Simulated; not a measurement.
## Charge state −1 of V_F in ZnF2 (P4_2/mnm)

Wanted: the geometry of V_F at charge −1 in ZnF2 (P4_2/mnm), and the states that it brings. We take a cell of 72 host atoms with 1 F taken out.

Main program and level: unnamed code; plane-wave PAW DFT, PBEsol; relaxation and single points of a defect supercell at fixed charge in a uniform background.

## Step 1: The starting structure

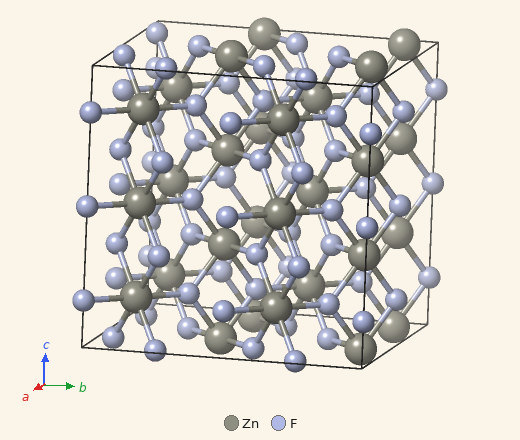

Start, viewed slightly off an axis; zinc grey, fluorine light blue. Bonds to atoms that aren't drawn are left out. Some periodic images of atoms are drawn too.

The cell holds 71 atoms: 24 Zn and 47 F. Its edges and angles: a = 9.434 Å, b = 9.434 Å, c = 9.386 Å, α = 90.0°, β = 90.0°, γ = 90.0°. It derives from ZnF2 (space group P4_2/mnm). Nearest the centre at fractional (0.402, 0.598, 0.500): Zn25 at 2.03 Å, Zn67 at 2.04 Å, Zn61 at 2.04 Å, F47 at 2.62 Å, F34 at 2.88 Å, F32 at 2.88 Å, F28 at 2.88 Å, F27 at 2.88 Å. The cell carries charge −1.

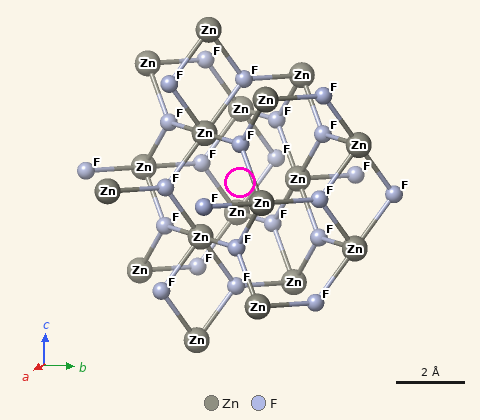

The atoms within 5 Å of the centre. A ring marks the centre wherever it is empty.

Screening for the image-charge correction: ε∞ = (2.57, 2.57, 2.68), ε0 = (8.79, 8.79, 6.75), from a response run on this crystal (DFPT, PBEsol) at that run's own cell.

The cell's shortest repeat is 9.4 Å.

## Step 2: Geometry, PBEsol

Random displacements of about 0.05 Å break the site symmetry at the start, so that the relaxation can reach a distorted minimum if there is one. Forces are taken at one point at (¼, ¼, ¼). The cell holds 1 electron more than the neutral one, with a uniform background that keeps it neutral on the whole.

File qm1.relax/input.yaml:

```yaml
crystal:
  lattice:
    - [9.43438626, 0.0, 0.0]
    - [0.0, 9.43438626, 0.0]
    - [0.0, 0.0, 9.38579051]
  atoms:
    - { symbol: Zn, position: [0.25, 0.25, 0.16666667] }
    - { symbol: Zn, position: [0.0, 0.0, 0.0] }
    - { symbol: F, position: [0.34808194, 0.34808194, 0.0] }
    - { symbol: F, position: [0.40191806, 0.09808194, 0.16666667] }
    - { symbol: F, position: [0.15191806, 0.15191806, 0.0] }
    - { symbol: F, position: [0.09808194, 0.40191806, 0.16666667] }
    - { symbol: Zn, position: [0.25, 0.25, 0.5] }
    - { symbol: Zn, position: [0.0, 0.0, 0.33333333] }
    - { symbol: F, position: [0.34808194, 0.34808194, 0.33333333] }
    - { symbol: F, position: [0.40191806, 0.09808194, 0.5] }
    - { symbol: F, position: [0.15191806, 0.15191806, 0.33333333] }
    - { symbol: F, position: [0.09808194, 0.40191806, 0.5] }
    - { symbol: Zn, position: [0.25, 0.25, 0.83333333] }
    - { symbol: Zn, position: [0.0, 0.0, 0.66666667] }
    - { symbol: F, position: [0.34808194, 0.34808194, 0.66666667] }
    - { symbol: F, position: [0.40191806, 0.09808194, 0.83333333] }
    - { symbol: F, position: [0.15191806, 0.15191806, 0.66666667] }
    - { symbol: F, position: [0.09808194, 0.40191806, 0.83333333] }
    - { symbol: Zn, position: [0.25, 0.75, 0.16666667] }
    - { symbol: Zn, position: [0.0, 0.5, 0.0] }
    - { symbol: F, position: [0.34808194, 0.84808194, 0.0] }
    - { symbol: F, position: [0.40191806, 0.59808194, 0.16666667] }
    - { symbol: F, position: [0.15191806, 0.65191806, 0.0] }
    - { symbol: F, position: [0.09808194, 0.90191806, 0.16666667] }
    - { symbol: Zn, position: [0.25, 0.75, 0.5] }
    - { symbol: Zn, position: [0.0, 0.5, 0.33333333] }
    - { symbol: F, position: [0.34808194, 0.84808194, 0.33333333] }
    - { symbol: F, position: [0.15191806, 0.65191806, 0.33333333] }
    - { symbol: F, position: [0.09808194, 0.90191806, 0.5] }
    - { symbol: Zn, position: [0.25, 0.75, 0.83333333] }
    - { symbol: Zn, position: [0.0, 0.5, 0.66666667] }
    - { symbol: F, position: [0.34808194, 0.84808194, 0.66666667] }
    - { symbol: F, position: [0.40191806, 0.59808194, 0.83333333] }
    - { symbol: F, position: [0.15191806, 0.65191806, 0.66666667] }
    - { symbol: F, position: [0.09808194, 0.90191806, 0.83333333] }
    - { symbol: Zn, position: [0.75, 0.25, 0.16666667] }
    - { symbol: Zn, position: [0.5, 0.0, 0.0] }
    - { symbol: F, position: [0.84808194, 0.34808194, 0.0] }
    - { symbol: F, position: [0.90191806, 0.09808194, 0.16666667] }
    - { symbol: F, position: [0.65191806, 0.15191806, 0.0] }
    - { symbol: F, position: [0.59808194, 0.40191806, 0.16666667] }
    - { symbol: Zn, position: [0.75, 0.25, 0.5] }
    - { symbol: Zn, position: [0.5, 0.0, 0.33333333] }
    - { symbol: F, position: [0.84808194, 0.34808194, 0.33333333] }
    - { symbol: F, position: [0.90191806, 0.09808194, 0.5] }
    - { symbol: F, position: [0.65191806, 0.15191806, 0.33333333] }
    - { symbol: F, position: [0.59808194, 0.40191806, 0.5] }
    - { symbol: Zn, position: [0.75, 0.25, 0.83333333] }
    - { symbol: Zn, position: [0.5, 0.0, 0.66666667] }
    - { symbol: F, position: [0.84808194, 0.34808194, 0.66666667] }
    - { symbol: F, position: [0.90191806, 0.09808194, 0.83333333] }
    - { symbol: F, position: [0.65191806, 0.15191806, 0.66666667] }
    - { symbol: F, position: [0.59808194, 0.40191806, 0.83333333] }
    - { symbol: Zn, position: [0.75, 0.75, 0.16666667] }
    - { symbol: Zn, position: [0.5, 0.5, 0.0] }
    - { symbol: F, position: [0.84808194, 0.84808194, 0.0] }
    - { symbol: F, position: [0.90191806, 0.59808194, 0.16666667] }
    - { symbol: F, position: [0.65191806, 0.65191806, 0.0] }
    - { symbol: F, position: [0.59808194, 0.90191806, 0.16666667] }
    - { symbol: Zn, position: [0.75, 0.75, 0.5] }
    - { symbol: Zn, position: [0.5, 0.5, 0.33333333] }
    - { symbol: F, position: [0.84808194, 0.84808194, 0.33333333] }
    - { symbol: F, position: [0.90191806, 0.59808194, 0.5] }
    - { symbol: F, position: [0.65191806, 0.65191806, 0.33333333] }
    - { symbol: F, position: [0.59808194, 0.90191806, 0.5] }
    - { symbol: Zn, position: [0.75, 0.75, 0.83333333] }
    - { symbol: Zn, position: [0.5, 0.5, 0.66666667] }
    - { symbol: F, position: [0.84808194, 0.84808194, 0.66666667] }
    - { symbol: F, position: [0.90191806, 0.59808194, 0.83333333] }
    - { symbol: F, position: [0.65191806, 0.65191806, 0.66666667] }
    - { symbol: F, position: [0.59808194, 0.90191806, 0.83333333] }
  host:
    repeats: [2, 2, 3]
    atoms:
      - { symbol: Zn, position: [0.5, 0.5, 0.5] }
      - { symbol: Zn, position: [0.0, 0.0, 0.0] }
      - { symbol: F, position: [0.69616388, 0.69616388, 0.0] }
      - { symbol: F, position: [0.80383612, 0.19616388, 0.5] }
      - { symbol: F, position: [0.30383612, 0.30383612, 0.0] }
      - { symbol: F, position: [0.19616388, 0.80383612, 0.5] }
total_charge: -1
basis:
  ecutwfc: 420
  xc_grid: 2
hamiltonian:
  xc: pbesol
kpoints:
  mp_grid: { grid: [1, 1, 1], shift: [0.25, 0.25, 0.25] }
scf:
  occupations: { method: fixed }
  max_iter: 80
output:
  forces: true
  charged_corrections:
    epsilon: [2.57, 2.57, 2.68]
    static_epsilon: [8.79, 8.79, 6.75]
    defect_position: [0.401918, 0.598082, 0.5]
relax:
  f_tol: 0.02
  max_steps: 80
  random_displacement: { amplitude: 0.05, seed: 8733 }
checkpoint:
  write: "../qm1.relax.run"
  compress: false
  write_wavefunctions: true
  write_every: 100000
```

Command:

```
$ dft run input.yaml --threads 4 --pin off --max-ram 7536MiB --backend cpu --events-out ev --progress --plain --runs-dir out
```

Numbers of over 12 decimals in the logs are rounded to 6 here.

Output:

```text
[... repeated set-up lines and file paths are left out, and long positions are rounded to six places ...]
Engine: dft, aarch64-unknown-linux-gnu
Pseudopotentials: kind: paw
Pseudopotential: Zn, paw, valence charge 12, recommended cutoff 420 eV (normal), Zn.paw
Pseudopotential: F, paw, valence charge 7, recommended cutoff 420 eV (normal), F.paw
Functional definition: PBEsol
  exchange = pbesol_x
  correlation = pbesol_c
Crystal: 71 atoms, lattice volume = 835.407 Å³
Basis set: ecut = 420 eV, 16327 PW (Γ), exchange–correlation on 128×128×128 points (8 copies of the dense FFT grid, shifted against one another)
Bands: 380, of which v1, the nominal top of the filled ones, is band 309 counted from 1 (308 counted from 0)
Symmetry: 1 space group operations
k-points: 1
Non-local potential: Zn, projectors of the file, l = 0: 2, l = 1: 2, l = 2: 3, l = 3: 1
Non-local potential: F, projectors of the file, l = 0: 2, l = 1: 2, l = 2: 1
PAW form: soft (Blöchl's): semilocal exchange-correlation on the pseudo side does not see the compensation charge
PAW frozen core: Zn, regenerated for the run's functional, and the local potential with it (the file was generated under x = pbe(κ = 0.804, μ = 0.219515), c = pbe(β = 0.066725))
PAW frozen core: F, regenerated for the run's functional, and the local potential with it (the file was generated under x = pbe(κ = 0.804, μ = 0.219515), c = pbe(β = 0.066725))
PAW one-centre angular grid: Zn, 590 points (default); XC on 64 Gauss nodes
PAW one-centre angular grid: F, 110 points (default); XC on 64 Gauss nodes
Initial density: superposition of atomic densities (neutral atoms scaled as one to the charged cell's electrons: chi_scale 0, normalization atom), corrected by the library's trained network
Initial wavefunctions: pseudopotential atomic-orbital guess
Functional: x = pbesol(κ = 0.804, μ = 0.123457), c = pbesol(β = 0.046)
SCF iter   1: F=—  HF=-116384.775549 eV  |F-HF|=—  |Δ(HF+E_count)|=         —  Δρ=2.42e-2  dr2=4.70e0  ethr=1.77e-3  ⟨swp⟩=5.0  Hψ=1233  notcnv=0  defer=69
preconditioner: auto → Resta (q_TF=auto, 2.595 Å⁻¹)  ε∞=5.1  [insulator: Δε(μ)=1.436 eV  Ē_g=15.721 eV  n_scr=250 (ndim 8)  ℏωp=31.9 eV  f_vac=0.124  ε∞_Penn≈5.1]
SCF iter   2: F=—  HF=-116383.570276 eV  |F-HF|=—  |Δ(HF+E_count)|=    1.21e0  Δρ=4.62e-3  dr2=4.89e-1  ethr=7.60e-4  ⟨swp⟩=3.0  Hψ=723  notcnv=0  defer=69
SCF iter   3: F=—  HF=-116383.473271 eV  |F-HF|=—  |Δ(HF+E_count)|=   9.70e-2  Δρ=2.44e-3  dr2=9.45e-2  ethr=7.91e-5  ⟨swp⟩=3.0  Hψ=317  notcnv=0  defer=69
SCF iter   4: F=—  HF=-116383.458755 eV  |F-HF|=—  |Δ(HF+E_count)|=   1.45e-2  Δρ=8.88e-4  dr2=6.62e-3  ethr=1.53e-5  ⟨swp⟩=2.0  Hψ=551  notcnv=0  defer=69
SCF iter   5: F=—  HF=-116383.460232 eV  |F-HF|=—  |Δ(HF+E_count)|=   1.48e-3  Δρ=4.58e-4  dr2=1.95e-3  ethr=1.07e-6  ⟨swp⟩=2.0  Hψ=577  notcnv=0  defer=69
SCF iter   6: F=—  HF=-116383.460597 eV  |F-HF|=—  |Δ(HF+E_count)|=   3.65e-4  Δρ=2.07e-4  dr2=5.21e-4  ethr=3.16e-7  ⟨swp⟩=2.0  Hψ=455  notcnv=0  defer=69
SCF iter   7: F=—  HF=-116383.460735 eV  |F-HF|=—  |Δ(HF+E_count)|=   1.38e-4  Δρ=1.00e-4  dr2=7.61e-5  ethr=8.43e-8  ⟨swp⟩=2.0  Hψ=574  notcnv=0  defer=69
SCF iter   8: F=-116383.460727 eV  HF=-116383.460727 eV  |F-HF|=2.36e-7  |Δ(HF+E_count)|=   7.54e-6  Δρ=2.34e-5  dr2=7.22e-6  ethr=1.62e-9  ⟨swp⟩=2.0  Hψ=1314  notcnv=0
SCF 1 converged in 8 iterations: F = -116383.460727 eV  dr2 = 7.22e-6
  greatest PAW one-centre occupation: 0.995 electrons in one spin orbital (limit 2), on the Zn atom at site 13 (counted from 0), in its partial waves of l = 2
relax step   1: F+E_penalty+E_count = -116383.46072744 eV  Δ(F+E_penalty+E_count) = +0.000e0 eV  max|allowed force component| = 7.432e-1 eV/Å  Δτ_max = 0.0000 Å  (8 SCF iters, dr2 threshold 1.00e-5 eV, accepted)
[... the SCF cycles and remarks between the steps are left out from here to the last step ...]
relax step   2: F+E_penalty+E_count = -116383.82105795 eV  Δ(F+E_penalty+E_count) = -3.603e-1 eV  max|allowed force component| = 5.742e-1 eV/Å  Δτ_max = 0.0513 Å  (6 SCF iters, dr2 threshold 3.45e-5 eV, accepted)
relax step   3: F+E_penalty+E_count = -116384.40499651 eV  Δ(F+E_penalty+E_count) = -5.839e-1 eV  max|allowed force component| = 5.758e-1 eV/Å  Δτ_max = 0.2000 Å  (8 SCF iters, dr2 threshold 2.06e-5 eV, accepted)
relax step   4: F+E_penalty+E_count = -116384.67799272 eV  Δ(F+E_penalty+E_count) = -2.730e-1 eV  max|allowed force component| = 3.095e-1 eV/Å  Δτ_max = 0.2000 Å  (6 SCF iters, dr2 threshold 1.00e-4 eV, accepted)
relax step   5: F+E_penalty+E_count = -116384.86058274 eV  Δ(F+E_penalty+E_count) = -1.826e-1 eV  max|allowed force component| = 4.036e-1 eV/Å  Δτ_max = 0.1677 Å  (7 SCF iters, dr2 threshold 2.77e-5 eV, accepted)
relax step   6: F+E_penalty+E_count = -116384.99993466 eV  Δ(F+E_penalty+E_count) = -1.394e-1 eV  max|allowed force component| = 1.961e-1 eV/Å  Δτ_max = 0.1699 Å  (6 SCF iters, dr2 threshold 4.71e-5 eV, accepted)
relax step   7: F+E_penalty+E_count = -116385.03816904 eV  Δ(F+E_penalty+E_count) = -3.823e-2 eV  max|allowed force component| = 1.625e-1 eV/Å  Δτ_max = 0.0934 Å  (7 SCF iters, dr2 threshold 9.07e-6 eV, accepted)
relax step   8: F+E_penalty+E_count = -116385.07643241 eV  Δ(F+E_penalty+E_count) = -3.826e-2 eV  max|allowed force component| = 5.169e-2 eV/Å  Δτ_max = 0.0727 Å  (7 SCF iters, dr2 threshold 6.23e-6 eV, accepted)
SCF iter   1: F=—  HF=-116385.097873 eV  |F-HF|=—  |Δ(HF+E_count)|=         —  Δρ=3.56e-3  dr2=4.21e-2  ethr=6.21e-5  ⟨swp⟩=5.0  Hψ=808  notcnv=0  defer=69
SCF iter   2: F=—  HF=-116385.082191 eV  |F-HF|=—  |Δ(HF+E_count)|=   1.57e-2  Δρ=1.63e-3  dr2=8.90e-3  ethr=6.82e-6  ⟨swp⟩=2.0  Hψ=630  notcnv=0  defer=69
SCF iter   3: F=—  HF=-116385.078932 eV  |F-HF|=—  |Δ(HF+E_count)|=   3.26e-3  Δρ=2.83e-4  dr2=3.82e-4  ethr=1.44e-6  ⟨swp⟩=2.0  Hψ=583  notcnv=0  defer=69
SCF iter   4: F=—  HF=-116385.078856 eV  |F-HF|=—  |Δ(HF+E_count)|=   7.69e-5  Δρ=1.06e-4  dr2=3.69e-5  ethr=6.19e-8  ⟨swp⟩=2.0  Hψ=581  notcnv=0  defer=65
SCF iter   5: F=—  HF=-116385.080698 eV  |F-HF|=—  |Δ(HF+E_count)|=   1.84e-3  Δρ=5.75e-5  dr2=1.72e-5  ethr=5.97e-9  ⟨swp⟩=2.0  Hψ=581  notcnv=0  defer=64
SCF iter   6: F=—  HF=-116385.080696 eV  |F-HF|=—  |Δ(HF+E_count)|=   2.05e-6  Δρ=1.16e-5  dr2=2.13e-6  ethr=2.78e-9  ⟨swp⟩=2.0  Hψ=581  notcnv=0  defer=64
SCF iter   7: F=—  HF=-116385.080696 eV  |F-HF|=—  |Δ(HF+E_count)|=   3.03e-8  Δρ=5.43e-6  dr2=4.70e-7  ethr=3.45e-10  ⟨swp⟩=2.0  Hψ=529  notcnv=0  defer=64
SCF iter   8: F=—  HF=-116385.080696 eV  |F-HF|=—  |Δ(HF+E_count)|=   4.56e-8  Δρ=4.86e-6  dr2=1.41e-7  ethr=7.60e-11  ⟨swp⟩=2.0  Hψ=589  notcnv=0  defer=64
SCF iter   9: F=-116385.080696 eV  HF=-116385.080696 eV  |F-HF|=1.16e-10  |Δ(HF+E_count)|=   6.11e-8  Δρ=1.11e-6  dr2=7.62e-9  ethr=1.62e-11  ⟨swp⟩=4.0  Hψ=1224  notcnv=0
SCF 9 converged in 9 iterations: F = -116385.080696 eV  dr2 = 7.62e-9
relax step   9: F+E_penalty+E_count = -116385.08069608 eV  Δ(F+E_penalty+E_count) = -4.264e-3 eV  max|allowed force component| = 1.579e-2 eV/Å  Δτ_max = 0.0259 Å  (9 SCF iters, accepted)
NSCF: frozen V_eff on 1 k-points
the band table was solved once a step of the walk had ended and its energy, with any forces and stress, was formed, with the checks that follow a solve (1425 applications of the Hamiltonian). They found nothing against the state; [...]
SCF converged after 9 iterations
Free energy (F): -116385.080696 eV
Harris-Foulkes:  -116385.080696 eV  (|F-HF|=1.16e-10)
Internal energy: -116385.080696 eV  (E = F + TS)
E sigma→0 (E₀):  -116385.080696 eV
Fermi energy:    5.208807 eV
--- Per-component energies (eV) ---
  E_band       = -1347.574717
  E_kinetic    = 12820.522161
  E_local      = -68927.937431  (includes V_loc(G=0)·N_el)
  E_nonlocal   = 18481.973120
  E_hartree    = 27600.035733
  E_xc         = -6896.118054
  E_vxc        = -5958.355690  (∫ρ·V_xc dr)
  E_paw        = -52298.697045  (= ΣΔE_a)
  E_vpaw       = -12963.936126  (= ΣTr[D̂ρ^β])
  E_aug_tail   = 0.086065  (compensation charges beyond the density's cutoff)
  E_ewald      = -47186.076568
  E_core_change = 21.131322  (= ΣΔE_core)
  E_smearing   = -0.000000  (= −TS)
  E_closure    = 0.000000  (closes the sum)
  E_deformation_potential = -11.850196  (in the stress; not in F)
  Σ components = -116385.080696   (vs F -116385.080696, Δ=0.00e0)
--- Forces (eV/Å), atoms counted from 1 ---
  atom   1  Zn    -0.00380310     0.00221647     0.00385019
  atom   2  Zn     0.00276782     0.00261828     0.00294239
  [... 22 atoms left out ...]
  atom  25  Zn     0.00391995    -0.00311970    -0.00063207
  [... 1 atom left out ...]
  atom  27  F      0.00899154    -0.00199520    -0.00649859
  atom  28  F      0.00155270    -0.00607527    -0.00389854
  [... 3 atoms left out ...]
  atom  32  F      0.00580484    -0.00446002     0.00539503
  [... 1 atom left out ...]
  atom  34  F      0.00553065    -0.00324707     0.00288937
  [... 12 atoms left out ...]
  atom  47  F      0.00040433    -0.00202423    -0.00290252
  [... 13 atoms left out ...]
  atom  61  Zn    -0.00735139     0.00691297     0.01472694
  [... 2 atoms left out ...]
  atom  64  F      0.00377472     0.00335956    -0.00492960
  [... 2 atoms left out ...]
  atom  67  Zn    -0.00205823     0.00174745    -0.01234011
  [... 2 atoms left out ...]
  atom  70  F      0.00190645     0.00472253    -0.00074526
  [... 1 atom left out ...]
  max |Σ_I F_I| component: 1.97e-5 eV/Å
--- Charged-cell corrections in eV (Makov–Payne, q = -1.000 e, ε = [8.790, 8.790, 6.750]) ---
  F (periodic)     = -116385.080696  (uncorrected; the corrections below are reported, never added to it)
  E_corr1          = +0.267975  (monopole, q²α_M/2ε̄L, of the cell on which ε is isotropic)
  F Makov-Payne    = -116384.812721  (F + E_corr1; no measured alignment; for a localised charge, not one spread in a band: unchecked)
  no potential alignment in this run, which stands beside a crystal: run the host's input off dft write-host-input, and read the two finished runs by dft place-levels (neither reads a slab, a wire or a sheet, whose cell leaves a vacuum)
--- Band table (eV) ---
  k-point 0: bands = ["-18.1930", "-18.0356", "-18.0302", "-18.0249", [... 372 left out ...] "16.9780", "16.9974", "17.0428", "17.0591"]
--- Relaxed structure (9 steps of the walk, 9 accepted, 0 SCFs on fresh bases) ---
  F+E_penalty+E_count = -116385.08069608 eV   max|allowed force component| = 1.579e-2 eV/Å
  atoms:
    - { symbol: Zn, position: [0.250273, 0.251047, 0.166766] }
    - { symbol: Zn, position: [-0.003198, 0.003077, -0.000219] }
    [... 22 atoms left out ...]
    - { symbol: Zn, position: [0.317593, 0.682430, 0.499617] }
    [... 1 atom left out ...]
    - { symbol: F, position: [0.353292, 0.840868, 0.337317] }
    - { symbol: F, position: [0.159190, 0.646400, 0.337103] }
    [... 3 atoms left out ...]
    - { symbol: F, position: [0.353090, 0.841140, 0.662389] }
    [... 1 atom left out ...]
    - { symbol: F, position: [0.159260, 0.646143, 0.662454] }
    [... 12 atoms left out ...]
    - { symbol: F, position: [0.599993, 0.399629, 0.499912] }
    [... 13 atoms left out ...]
    - { symbol: Zn, position: [0.480854, 0.519040, 0.354577] }
    [... 2 atoms left out ...]
    - { symbol: F, position: [0.652777, 0.653146, 0.333640] }
    [... 2 atoms left out ...]
    - { symbol: Zn, position: [0.480384, 0.519611, 0.644352] }
    [... 2 atoms left out ...]
    - { symbol: F, position: [0.652979, 0.652961, 0.666064] }
    [... 1 atom left out ...]
```

Wall time 2.6 min (4 threads of Arm Neoverse V1, shared host); peak memory 2 GiB; 10 min of CPU time.

Step by step:

```tsv
step	energy less that of the first step (eV)	largest force component (eV/Å)
1	0.0000	0.7432
2	-0.3603	0.5742
3	-0.9443	0.5758
4	-1.2173	0.3095
5	-1.3999	0.4036
6	-1.5392	0.1961
7	-1.5774	0.1625
8	-1.6157	0.0517
9	-1.6200	0.0158
```

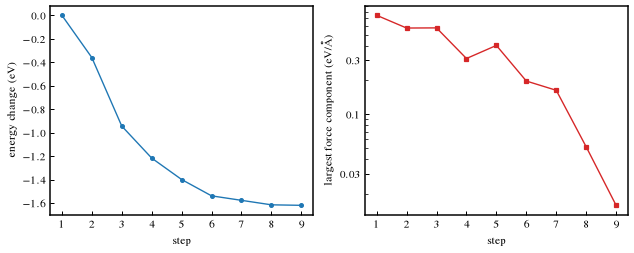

Energy and largest force along the relaxation.

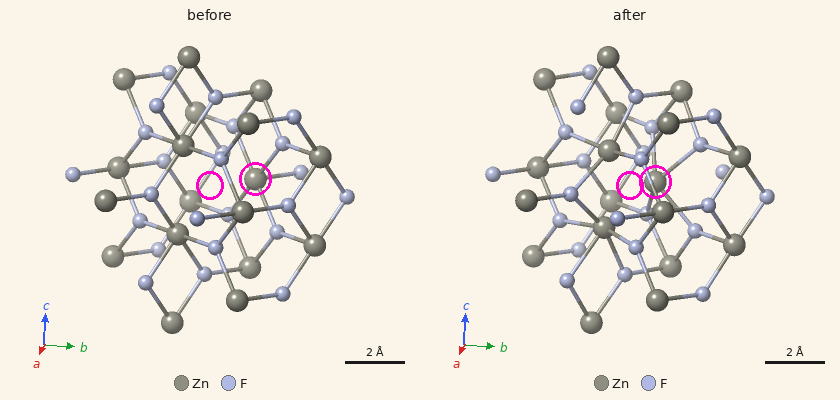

Before and after: the atoms that start within 5 Å of the centre. Zn25, which moves most, is ringed if it is among them. A ring with no atom in it marks the empty centre. Bonds to atoms that aren't drawn are left out.

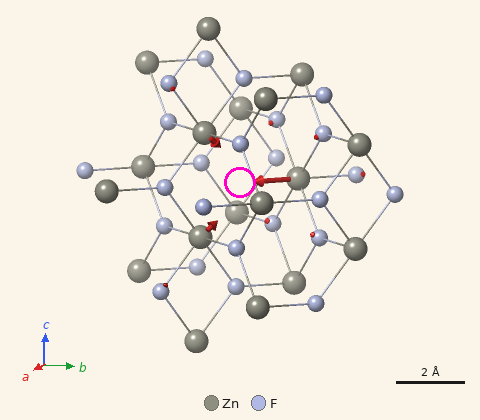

Displacements in the relaxation from the typed sites near the centre, exaggerated, the mean shift taken out; the longest in the cell stands for 0.90 Å. A ring marks the centre wherever it is empty.

The atoms that moved most (Å, from the sites as typed, ahead of the random displacement, the mean shift of all atoms taken out):

```tsv
atom	dx	dy	dz	length
Zn25	0.639	-0.638	-0.002	0.903
Zn67	-0.184	0.185	-0.208	0.333
Zn61	-0.179	0.179	0.201	0.324
F34	0.071	-0.055	-0.038	0.097
F28	0.070	-0.052	0.037	0.095
F27	0.050	-0.068	0.039	0.093
F29	-0.068	0.062	0.000	0.092
F32	0.049	-0.066	-0.038	0.090
```

The largest force component ends at 0.0158 eV/Å, within the tolerance of 0.02 eV/Å. The energy fell by 1.62 eV, counted from the randomly displaced start.

The atoms nearest to the centre after the run:

```tsv
atom	distance (Å)
Zn25	1.125
Zn67	1.712
Zn61	1.724
F47	2.645
F34	2.788
F27	2.791
F28	2.791
F32	2.792
```

[end of part 1 of 2]

[Logs are printed without paths, hosts, clocks, repeated set-up lines and the standing remarks that a program may print on its own settings, such as how far it seeks lower states.]

[Hosts, paths, dates, database ids (printed as entryN), source tags and the programs' standing remarks are cut or masked in the printed files.]

[A defect's name tells the site on which it was built; relaxed atoms can leave that site.]

[For some hosts the program warned that the k-mesh of the response run may be too coarse for force constants and the static dielectric constant; such warnings are not shown here.]
